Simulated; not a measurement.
# Soft modes of CdAu

CdAu in the cubic space group Pm3̄m; a = 3.317 Å. The phonons were computed with PBEsol by density-functional perturbation theory on 4 × 4 × 4 wavevectors (a plane-wave cutoff of 420 eV and 12 × 12 × 12 k-points), at the computed lattice constants.

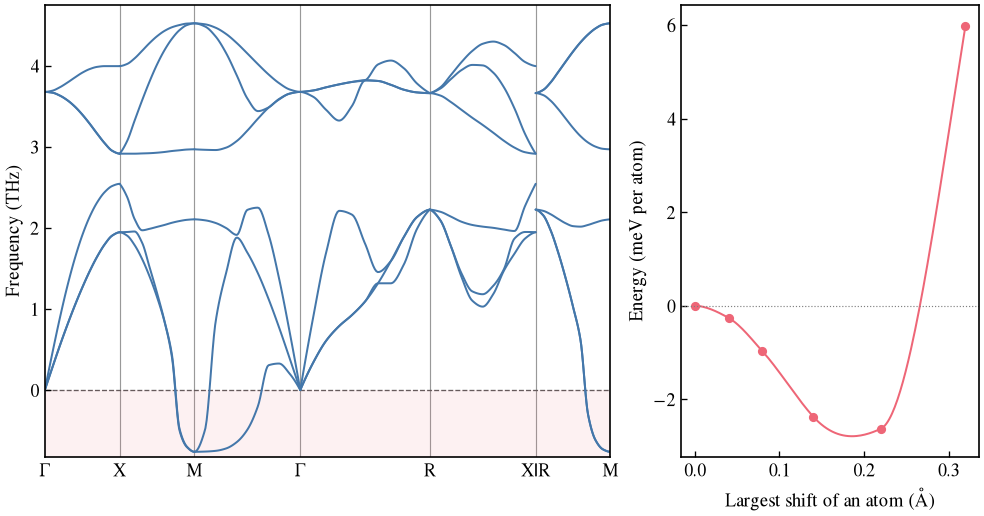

Imaginary frequencies are drawn below zero, as usual. Two branches dip below zero; the softest mode has 0.76i THz, at M. In the harmonic approximation the energy therefore falls when the atoms are displaced along that mode, so this structure of CdAu isn't a minimum of the energy with PBEsol. In it Au has 69 % of the kinetic energy. The right-hand panel shows the energy as the atoms are moved along this pattern in the fixed cell: it falls to −2.6 meV per atom at a shift of about 0.22 Å and then rises again, one side of a double well. Interpolated over the whole Brillouin zone, roughly 3 % of the modes are imaginary. So small an imaginary frequency can change sign with the volume or the settings.

Cost of the run (DFPT phonons, PBEsol, CdAu, 2 atoms, k-mesh 12×12×12, cutoff 420 eV, q-mesh 4×4×4): 4.6 min of wall time on 4 threads of Arm Neoverse V2, shared host.
